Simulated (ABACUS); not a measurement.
Single-point calculation of Sn (part 1 of 2)

Sn (I4₁/amd, 2 atoms in the cell), computed with Kohn-Sham DFT of a periodic cell, PBE, PseudoDojo NC SR 0.4.1 PBE standard, no spin polarisation (ABACUS 3.10.1).

The structure derives from a Materials Project entry.

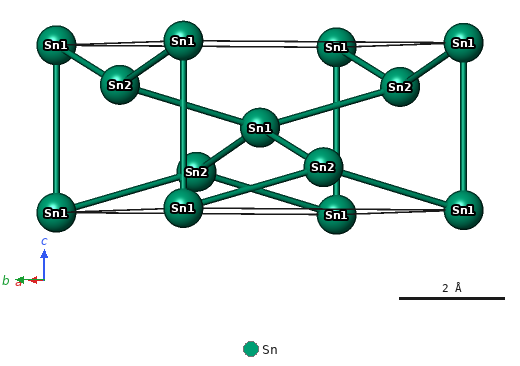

**Figure 1.** The input geometry (ball-and-stick view of the cell 2 times as large as that of the calculation, set on its symmetry axes, seen at an oblique angle; atoms are numbered from 1 in the order of the input). Near neighbours in the crystal (not all of them lie inside the picture): Sn has 6 Sn at 3.05 to 3.20 Å.

Input file
```
INPUT_PARAMETERS
suffix              Sn
calculation         scf
basis_type          lcao
pseudo_dir          ./
orbital_dir         ./
symmetry            1
dft_functional      pbe
ecutwfc             100
pseudo_rcut         10
nspin               1
nbands              18
ks_solver           genelpa
smearing_method     fd
smearing_sigma      0.00367493
scf_thr             1e-07
scf_nmax            100
mixing_type         broyden
mixing_beta         0.7
cal_force           1
cal_stress          1
out_mul             1
```

File STRU
```
ATOMIC_SPECIES
Sn 118.7100 Sn.upf

NUMERICAL_ORBITAL
Sn_confined-atom_8au_1s1p1d.orb

LATTICE_CONSTANT
1.8897261246

LATTICE_VECTORS
-2.9401404553 2.9401404553 1.5993019889
2.9401404553 -2.9401404553 1.5993019889
2.9401404553 2.9401404553 -1.5993019889

ATOMIC_POSITIONS
Direct

Sn
0.0
2
0.0000000000 0.0000000000 0.0000000000 1 1 1
0.7500000000 0.2500000000 0.5000000000 1 1 1
```

File KPT
```
K_POINTS
0
Gamma
9 9 9 0 0 0
```

Run on 4 threads of Intel Xeon @ 2.50GHz (Skylake/Cascade Lake), 192 GiB of memory available, shared host.

Launch command:
```bash
OMP_NUM_THREADS=1 mpirun -np 4 abacus > log
```

What the program printed
```
ABACUS v3.10.1

               Atomic-orbital Based Ab-initio Computation at UStc

 ------------------------------------------------------------------------------------

 READING GENERAL INFORMATION
                           global_out_dir = OUT.Sn/
                           global_in_card = INPUT
                               pseudo_dir = ./
                              orbital_dir = ./
                                    DSIZE = 4
                                    GSIZE = 1

 READING UNITCELL INFORMATION
                                    ntype = 1
                  lattice constant (Bohr) = 1.88973
              lattice constant (Angstrom) = 1

 READING ATOM TYPE 1
                               atom label = Sn
                      L=0, number of zeta = 1
                      L=1, number of zeta = 1
                      L=2, number of zeta = 1
             number of atom for this type = 2

                        TOTAL ATOM NUMBER = 2
DIRECT COORDINATES
    atom                   x                   y                   z     mag                  vx                  vy                  vz
taud_Sn1            0.0000000000        0.0000000000        0.0000000000  0.0000        0.0000000000        0.0000000000        0.0000000000
taud_Sn2            0.7500000000        0.2500000000        0.5000000000  0.0000        0.0000000000        0.0000000000        0.0000000000

                          Volume (Bohr^3) = 373.184
                             Volume (A^3) = 55.3001

 Lattice vectors: (Cartesian coordinate: in unit of a_0)
             -2.94014            +2.94014             +1.5993
             +2.94014            -2.94014             +1.5993
             +2.94014            +2.94014             -1.5993
 Reciprocal vectors: (Cartesian coordinate: in unit of 2 pi/a_0)
                   +0            +0.17006           +0.312636
             +0.17006                  +0           +0.312636
             +0.17006            +0.17006                  +0
 The esolver type has been set to : ksdft_lcao

                PAO radial cut off (Bohr) = 10

 Read in pseudopotential file is Sn.upf
                     pseudopotential type = NC
          exchange-correlation functional = PBE
                 nonlocal core correction = 1
                        valence electrons = 14
                                     lmax = 2
                           number of zeta = 3
                     number of projectors = 6
                           L of projector = 0
                           L of projector = 0
                           L of projector = 1
                           L of projector = 1
                           L of projector = 2
                           L of projector = 2
     initial pseudo atomic orbital number = 18

 SETUP THE ELECTRONS NUMBER
            electron number of element Sn = 14
      total electron number of element Sn = 28
            AUTOSET number of electrons:  = 28
                           occupied bands = 14
                                   NLOCAL = 18
                                   NBANDS = 18
                                   NBANDS = 18
                                   NLOCAL = 18

%%%%%%%%%%%%%%%%%%%%%%%%%%%%%%%%%%%%%%%%%%%%%%%%%%%%%%%%%%%%%%%%%%%%%%%%%%%%%%%%%%%%%%%%%%%%%%%%%%%%%%%%%%
 Warning: the number of valence electrons in pseudopotential > 4 for Sn: [Kr] 4d10 5s2 5p2
 Pseudopotentials with additional electrons can yield (more) accurate outcomes, but may be less efficient.
 If you're confident that your chosen pseudopotential is appropriate, you can safely ignore this warning.
%%%%%%%%%%%%%%%%%%%%%%%%%%%%%%%%%%%%%%%%%%%%%%%%%%%%%%%%%%%%%%%%%%%%%%%%%%%%%%%%%%%%%%%%%%%%%%%%%%%%%%%%%%

 SETUP THE PLANE WAVE BASIS
 energy cutoff for charge/potential (unit:Ry) = 400
            fft grid for charge/potential = [ 54, 54, 54 ]
                        fft grid division = [ 2, 2, 2 ]
        big fft grid for charge/potential = [ 27, 27, 27 ]
                                     nbxx = 5103
                                     nrxx = 40824

 SETUP PLANE WAVES FOR CHARGE/POTENTIAL
                    number of plane waves = 50363
                         number of sticks = 1513

 PARALLEL PW FOR CHARGE/POTENTIAL
     PROC   COLUMNS(POT)             PW
        1            378          12590
        2            378          12591
        3            378          12591
        4            379          12591
 --------------- sum -------------------
        4           1513          50363
                            number of |g| = 2546
                                  max |g| = 36.1723
                                  min |g| = 0

----------- Double Check Mixing Parameters Begin ------------
mixing_type: broyden
mixing_beta: 0.7
mixing_gg0: 1
mixing_gg0_min: 0.1
mixing_ndim: 8
----------- Double Check Mixing Parameters End ------------

 LATTICE VECTORS: (CARTESIAN COORDINATE: IN UNIT OF A0)
             -2.94014            +2.94014             +1.5993
             +2.94014            -2.94014             +1.5993
             +2.94014            +2.94014             -1.5993
                       right hand lattice = 1
                                   NORM_A = 4.45495
                                   NORM_B = 4.45495
                                   NORM_C = 4.45495
                           ALPHA (DEGREE) = 97.4047
                           BETA  (DEGREE) = 97.4047
                           GAMMA (DEGREE) = 137.923

 The lattice vectors have been changed (STRU_SIMPLE.cif)

(for optimal symmetric configuration:)
                             BRAVAIS TYPE = 6
                     BRAVAIS LATTICE NAME = 06. Tetrogonal I (body-centered)
                                    ibrav = 6
                                    IBRAV = 6
                                  BRAVAIS = BODY CENTERED TETROGONAL CELL
                       LATTICE CONSTANT A = 5.88028
                                C/A RATIO = 0.543954
Original cell was already a primitive cell.
                        ROTATION MATRICES = 16
              PURE POINT GROUP OPERATIONS = 8
                   SPACE GROUP OPERATIONS = 16
                                       C2 = 3
                                       C3 = 0
                                       C4 = 0
                                       C6 = 0
                                       S1 = 2
                                       S3 = 0
                                       S4 = 2
                                       S6 = 0
                              POINT GROUP = D_2d
               POINT GROUP IN SPACE GROUP = D_4h

 SETUP K-POINTS
                                    nspin = 1
                   Input type of k points = Monkhorst-Pack(Gamma)
                                   nkstot = 729
                       right hand lattice = 1
(for reciprocal lattice: )
                             BRAVAIS TYPE = 6
                     BRAVAIS LATTICE NAME = 06. Tetrogonal I (body-centered)
                                    ibrav = 6
                       right hand lattice = 1
(for k-lattice: )
                             BRAVAIS TYPE = 6
                     BRAVAIS LATTICE NAME = 06. Tetrogonal I (body-centered)
                                    ibrav = 6
                       right hand lattice = 1
                        ROTATION MATRICES = 16
                               nkstot_ibz = 75
K-POINTS REDUCTION ACCORDING TO SYMMETRY
     IBZ    DIRECT_X    DIRECT_Y    DIRECT_Z  WEIGHT  ibz2bz
       1  0.00000000  0.00000000  0.00000000  0.0014       0
       2 -0.11111111  0.00000000  0.11111111  0.0110       1
       3 -0.22222222  0.00000000  0.22222222  0.0110       2
       4 -0.33333333  0.00000000  0.33333333  0.0110       3
       5 -0.44444444  0.00000000  0.44444444  0.0110       4
       6  0.11111111  0.11111111 -0.22222222  0.0110      10
       7 -0.11111111 -0.22222222  0.33333333  0.0219      11
       8 -0.11111111 -0.33333333  0.44444444  0.0219      12
       9  0.44444444  0.11111111  0.44444444  0.0219      13
      10 -0.11111111  0.44444444 -0.33333333  0.0219      14
      11 -0.33333333  0.11111111  0.22222222  0.0219      15
      12 -0.22222222  0.11111111  0.11111111  0.0219      16
      13 -0.11111111  0.11111111  0.00000000  0.0055      17
      14 -0.22222222 -0.22222222  0.44444444  0.0110      20
      15  0.33333333  0.22222222  0.44444444  0.0219      21
      16  0.44444444  0.22222222  0.33333333  0.0219      22
      17 -0.22222222  0.44444444 -0.22222222  0.0219      23
      18 -0.22222222  0.33333333 -0.11111111  0.0219      24
      19 -0.22222222  0.22222222  0.00000000  0.0055      25
      20  0.33333333  0.33333333  0.33333333  0.0110      30
      21  0.44444444  0.33333333  0.22222222  0.0219      31
      22 -0.44444444  0.33333333  0.11111111  0.0219      32
      23 -0.33333333  0.33333333  0.00000000  0.0055      33
      24  0.44444444  0.44444444  0.11111111  0.0110      40
      25 -0.44444444  0.44444444  0.00000000  0.0055      41
      26 -0.11111111 -0.11111111  0.33333333  0.0110      91
      27 -0.11111111 -0.22222222  0.44444444  0.0219      92
      28  0.44444444  0.11111111  0.33333333  0.0219      93
      29 -0.11111111  0.11111111  0.11111111  0.0055      98
      30  0.22222222  0.22222222  0.44444444  0.0110     101
[... 45 further k points ...]

                               nkstot now = 75
[... K-POINTS DIRECT COORDINATES: 75 rows ...]

           k-point number in this process = 75
       minimum distributed K point number = 75
[... stars of the k points ...]

[... K-POINTS CARTESIAN COORDINATES: 75 rows ...]

[... K-POINTS DIRECT COORDINATES: 75 rows ...]

 SETUP PLANE WAVES FOR WAVE FUNCTIONS
     energy cutoff for wavefunc (unit:Ry) = 100
              fft grid for wave functions = [ 54, 54, 54 ]
                    number of plane waves = 8739
                         number of sticks = 469

 PARALLEL PW FOR WAVE FUNCTIONS
     PROC   COLUMNS(POT)             PW
        1            116           2185
        2            118           2185
        3            117           2184
        4            118           2185
 --------------- sum -------------------
        4            469           8739

 SET NONLOCAL PSEUDOPOTENTIAL PROJECTORS
 max number of nonlocal projetors among all species is 6

 -------------------------------------------
 SELF-CONSISTENT
 -------------------------------------------

 SETUP SEARCHING RADIUS FOR PROGRAM TO SEARCH ADJACENT ATOMS
                  longest orb rcut (Bohr) = 8
   longest nonlocal projector rcut (Bohr) = 2.66
                     search radius (Bohr) = 21.3
              searching radius is (Bohr)) = 21.3
         searching radius unit is (Bohr)) = 1.89
                         PeriodicBoundary = 1
                        Radius(unit:lat0) = 11.3
                                   glayer = [ 6, 6, 4 ]
                             glayer_minus = [ 5, 5, 3 ]

Find the coordinate range of the input atom(unit:lat0).
                                  min_tau = [ -38.2, -38.2, -20.8 ]
                                  max_tau = [ 38.2, 41.2, 21.6 ]
                                BoxNumber = [ 11, 11, 7 ]

 SETUP EXTENDED REAL SPACE GRID FOR GRID INTEGRATION
                          real space grid = [ 54, 54, 54 ]
                 big cell numbers in grid = [ 27, 27, 27 ]
             meshcell numbers in big cell = [ 2, 2, 2 ]
                        extended fft grid = [ 41, 41, 28 ]
                dimension of extened grid = [ 110, 110, 84 ]
                            UnitCellTotal = 125
              Atom number in sub-FFT-grid = 2
    Local orbitals number in sub-FFT-grid = 18
                                ParaV.nnr = 4581
                                 init_chg = atomic

 LCAO ALGORITHM --------------- ION=   1  ELEC=   1--------------------------------

 Density error is 0.00981458932536
----------------------------------------------------------
     Energy           Rydberg                 eV
----------------------------------------------------------
 E_KohnSham     -315.1754437423      -4288.1819045733
 E_Harris       -315.4403008105      -4291.7854698568
 E_Fermi        0.8110514610         11.0349212405
----------------------------------------------------------

 LCAO ALGORITHM --------------- ION=   1  ELEC=   2--------------------------------

 Density error is 0.00345795664381
----------------------------------------------------------
     Energy           Rydberg                 eV
----------------------------------------------------------
 E_KohnSham     -315.1754493817      -4288.1819813016
 E_Harris       -315.2755955841      -4289.5445402875
 E_Fermi        0.8096401325         11.0157191318
```
